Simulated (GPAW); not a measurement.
# CaS (Oldhamite): G0W0 with GPAW, start to end, part 2 of 2

Wanted: ground state, empty states, screening and self-energy for CaS (Oldhamite).

GPAW 26.7.0; LDA and many-body steps on it, plane waves. Known limits of the many-body steps: not at the basis limit.

So far. Step 3 (Bands along the symmetry lines): The gap is 2.164 eV, as in the run before at this level. Step 4 (Empty states on the mesh, 6×6×6 mesh, 251 bands): On this mesh the gap is 2.164 eV.

The database entry behind the starting cell differs from later determinations by our own check (0.1 to 0.3 % short, probably kX units), so it need not match the best structure at ambient conditions.

### 5. Screening and self-energy, 6×6×6 mesh, 241 bands, screening to 175 eV

Now the one-shot GW correction: screening in the RPA, then the self-energy of the levels asked for.

This step: G0W0 on LDA, plane waves, PAW.

run.py reads:

```python
import json
import numpy as np
from gpaw.mpi import world
from gpaw.response.g0w0 import G0W0

gw = G0W0('full.gpw',
    filename='gw',
    kpts=[0, 12],
    bands=(6, 10),
    ecut=175,
    nbands=241,
    integrate_gamma='WS',
    ppa=True)
gw.calculate()
res = {mode: {k: v for k, v in r.items() if k != 'sigma_eskwn'}
       for mode, r in gw.all_results.items()}

if world.rank == 0:
    with open('result.json', 'w') as f:
        json.dump(res, f, default=lambda x: x.tolist())
```

Started as:

```sh
$ mpirun -n 8 gpaw python run.py
```

Numbers of over 12 decimals in the logs are rounded to 6 here.

The program printed:

```text
Using integrator: PointIntegrator
FrequencyGridDescriptor(from 0.000+0.000j to 0.000+27.211j eV, 2 points)
Nonperiodic BCs:  [False False False]
Using integrator: PointIntegrator
FrequencyGridDescriptor(from 0.000+0.000j to 0.000+27.211j eV, 2 points)
Nonperiodic BCs:  [False False False]
  ___  _ _ _
 |   || | | |
 | | || | | |
 |__ ||_____|
 |___|

BZ k-points: Symmetries present (total): 48

  [... matrices ...]
216 k-points: 6 x 6 x 6 Monkhorst-Pack grid + [1/12,1/12,1/12]
16 k-points in the irreducible part of the Brillouin zone
       k-points in crystal coordinates                weights
   0:     0.00000000    0.00000000    0.00000000          1/216
   1:     0.16666667    0.16666667    0.00000000          6/216
   2:     0.16666667    0.16666667    0.16666667          8/216
   3:     0.33333333    0.16666667    0.16666667         12/216
   4:     0.33333333    0.33333333   -0.33333333         12/216
   5:     0.33333333    0.33333333    0.00000000          6/216
   6:     0.33333333    0.33333333    0.16666667         24/216
   7:     0.33333333    0.33333333    0.33333333          8/216
   8:     0.50000000    0.33333333   -0.33333333         24/216
   9:     0.50000000    0.33333333   -0.16666667         12/216
          ...
  15:     0.50000000    0.50000000    0.50000000          4/216

Distributing spins, k-points and bands (1 x 2 x 4) over 8 processes
Number of blocks: 1

Quasi particle states:
k-points (IBZ indices): [0, 12]
Band range: (6, 10)
  [... matrices ...]
Computational parameters:
Plane wave cut-off: 175 eV
Number of bands: 241
Coulomb cutoff: None
Broadening: 0.1 eV

fxc modes: GW
Kernel: RPA
Using Godby-Needs plasmon-pole approximation:
  Fitting energy: i*E0, E0 = 1.000 Hartree
Summing all q:

Calculating screened Coulomb potential
No Coulomb truncation
FrequencyGridDescriptor(from 0.000+0.000j to 0.000+27.211j eV, 2 points)
Removing empty qpoint cache files...

Calculating chi0 body with:
    Ground state adapter containing:
    Number of spins: 1
    Number of kpoints: 216
    Number of irreducible kpoints: 16
    Number of completely occupied states: 8
    Number of partially occupied states: 8
    Occupied states memory: 0.9765625 M / cpu

    Linear response parametrization:
    q_c: [1.3877787807814457e-17, 1.3877787807814457e-17, 1.3877787807814457e-17]
    Number of frequency points: 2
    Planewave cutoff: 175.0
    Number of bands: 241
    Number of planewaves: 259
    Broadening (eta): 1e-06
    comm.size: 8
    kncomm.size: 8
    blockcomm.size: 1

    Memory estimate of potentially large arrays:
        chi0_wGG: 2.047150 M / cpu
Integrating chi0 body.

Symmetries of q_c:
    Direct symmetries (Uq -> q): 48
    Indirect symmetries (TUq -> q): 0
In total 48 allowed symmetries.

  [... matrices ...]
16 groups of equivalent kpoints. 92.592593% reduction.

Integral kind: response function
Integrating chi0 head and wings.

Symmetries of q_c:
    Direct symmetries (Uq -> q): 48
    Indirect symmetries (TUq -> q): 0
In total 48 allowed symmetries.

  [... matrices ...]
16 groups of equivalent kpoints. 92.592593% reduction.

Integral kind: response function wings

Calculating chi0 body with:
    Ground state adapter containing:
    Number of spins: 1
    Number of kpoints: 216
    Number of irreducible kpoints: 16
    Number of completely occupied states: 8
    Number of partially occupied states: 8
[... the further q-points ...]

Results:
f:      Occupation numbers
eps:     KS-eigenvalues [eV]
vxc:     KS vxc [eV]
exx:     Exact exchange [eV]
sigma:   Self-energies [eV]
dsigma:  Self-energy derivatives
Z:       Renormalization factors
qp:      QP-energies [eV]

k-point 0 (0): (0.000, 0.000, 0.000)                GW
band       f     eps     vxc     exx   sigma  dsigma       Z      qp
                                                                   GW
   6   1.000   4.006 -15.356 -18.011   1.517  -0.275   0.784   3.113
   7   1.000   4.006 -15.356 -18.011   1.517  -0.275   0.784   3.113
   8   0.000   7.909 -11.714  -6.936  -4.056  -0.220   0.820   8.501
   9   0.000   7.982 -13.344  -6.777  -4.508  -0.232   0.812   9.653

k-point 1 (12): (0.500, 0.500, 0.000)                GW
band       f     eps     vxc     exx   sigma  dsigma       Z      qp
                                                                   GW
   6   1.000   3.179 -14.695 -17.749   1.800  -0.279   0.782   2.200
   7   1.000   3.179 -14.695 -17.749   1.800  -0.279   0.782   2.200
   8   0.000   6.170 -11.115  -5.877  -3.857  -0.218   0.821   7.305
   9   0.000   9.458 -16.464  -8.967  -4.746  -0.241   0.806  11.675
```

It took 3.5 min on 8 MPI ranks of AMD EPYC 7R43, shared host; peak memory 2.3 GiB.

Numbers from this step:

| Item | Value |
| --- | --- |
| G0W0 gap on the points computed | 4.192 eV |
| least direct G0W0 gap on the computed points | 5.105 eV |
| Z at the valence top | 0.7844 |
| Z at the conduction bottom | 0.8211 |
| starting gap on the mesh | 2.164 eV |
| k of the valence top | 0, 0, 0 |
| k of the conduction bottom | 0.5, 0.5, 0 |

The gap on the mesh goes from 2.16 eV to 4.19 eV, a correction of +2.03 eV.

Limits: finite bands, cutoff and mesh. v1 is the top filled band, c1 the lowest empty one. The levels before and after the correction (eV, zero at the valence-band top of each column):

```
           conduction bottom  valence top
Kohn-Sham               2.16         0.00
     G0W0               4.19         0.00
```

```
                       level  energy (eV)
Kohn-Sham            Γ v2-v1        0.000
Kohn-Sham               Γ c1        3.903
Kohn-Sham               Γ c2        3.976
Kohn-Sham  (0.5 0.5 0) v2-v1       -0.827
Kohn-Sham     (0.5 0.5 0) c1        2.164
Kohn-Sham     (0.5 0.5 0) c2        5.452
     G0W0            Γ v2-v1        0.000
     G0W0               Γ c1        5.388
     G0W0               Γ c2        6.540
     G0W0  (0.5 0.5 0) v2-v1       -0.913
     G0W0     (0.5 0.5 0) c1        4.192
     G0W0     (0.5 0.5 0) c2        8.562
```

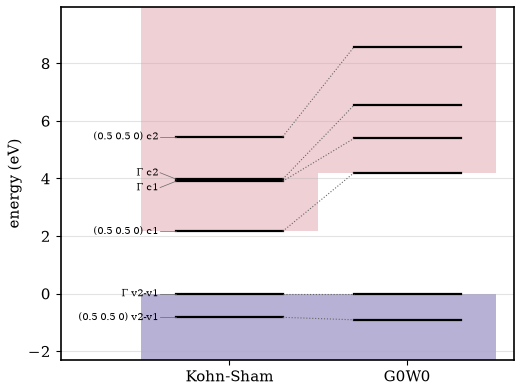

Levels before and after the correction. Shaded: valence and conduction bands.

### 6. Where the time went

Times are wall times on 8 MPI ranks of AMD EPYC 7R43, shared host, good to a factor of about two.

```
                          step     time  share  memory (GiB)
                  ground state    7.8 s    3 %           1.2
bands along the symmetry lines    7.5 s    3 %           1.2
      empty states on the mesh     10 s    4 %           1.7
     screening and self-energy  3.5 min   89 %           2.3
```

### 7. Results

```yaml
lda_gap: 2.16 eV, indirect
g0w0_gap_on_the_mesh: 4.19 eV
gw_settings: 6×6×6 mesh, 241 bands, screening to 175 eV, Godby-Needs plasmon pole
known_limits: not at the basis limit
```

**Reading.** G0W0 moves the gap on the mesh from 2.16 eV to 4.19 eV (+2.03 eV), with Z of 0.78 and 0.82 at the edges. Only 2 of the mesh's irreducible points were corrected, so a valley elsewhere could overtake. The dearest step here is «screening and self-energy». Bands and cutoff are finite, so the gap is not at the basis limit. The miss can reach some tenths of an eV and take either sign; the mesh is an error of its own. These stock PAW sets were not made for GW. In the G0W0 run levels were corrected at 2 k points alone, so a gap called «on the mesh» is the least over those, and an edge elsewhere would be missed.

[Paths, hosts, dates, memory and timing lines, banners, echoed tables and standing remarks are left out of the program output.]

[Logs are printed without paths, hosts, clocks, repeated set-up lines and the standing remarks that a program may print on its own settings, such as how far it seeks lower states.]

[Runs of the session that timed out or met a known fault of the program may be left out.]

[Hosts, paths, dates, database ids (printed as entryN), source tags and the programs' standing remarks are cut or masked in the printed files.]
